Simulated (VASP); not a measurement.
# Atoms in CdSe

CdSe (space group Fm3̄m, No. 225); a = 5.577 Å. Cell and atoms were relaxed with LDA in VASP.

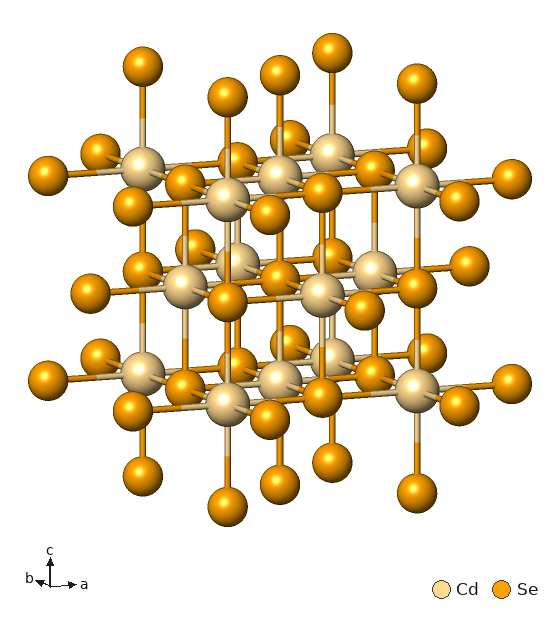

Atoms beyond the cell are drawn where they complete the neighbours of those inside.

## Read from the plot

1. By how many Se atoms is Cd surrounded, and in which shape?
2. And seen from Se: to which atoms is it bound?
3. Which formula do these two numbers give?

## Answers

1. Six Se, at the corners of a regular octahedron, 2.79 Å away.
2. To six Cd.
3. Each Cd has 6 bonds to Se and each Se has 6 to Cd, so there is 6/6 = 1 Se for each Cd: CdSe.

CdSe normally takes another structure (P6₃mc).

The run (VASP, cell relaxation, LDA, CdSe, 2 atoms, k-mesh 6×6×6, cutoff 450 eV) took 7.4 s on 4 MPI ranks of AMD EPYC 7R43 (Zen 3), shared host.
